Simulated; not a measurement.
# Bands of ZrO₂ along high-symmetry lines

ZrO₂, tetragonal, space group P4₂/nmc (No. 137); a = 3.596 Å and c = 5.177 Å. The bands below were calculated with the PBE functional (a plane-wave cutoff of 420 eV and 6 × 6 × 4 k-points). Dots are the computed points. Zero is the top of the valence band.

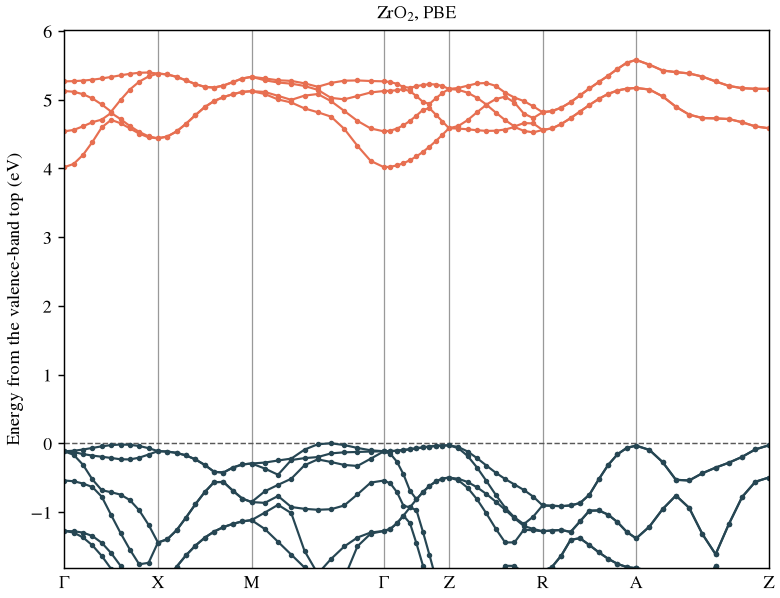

On the lines shown, the highest filled state is between Γ and M (about 40 % of the way from Γ), the lowest empty one at Γ. The gap between them is 4.02 eV and indirect; the smallest vertical gap is 4.13 eV, at Γ. PBE as a rule gives too small a gap, so the measured one is probably larger.

Cost of the run (SCF and bands, PBE, ZrO2, 6 atoms, k-mesh 6×6×4, cutoff 420 eV): 8.2 s of wall time on 1 × NVIDIA H100 80GB HBM3 (shared by up to 6 runs) with 3 threads of AMD EPYC 7R13 (Zen 3), shared host.
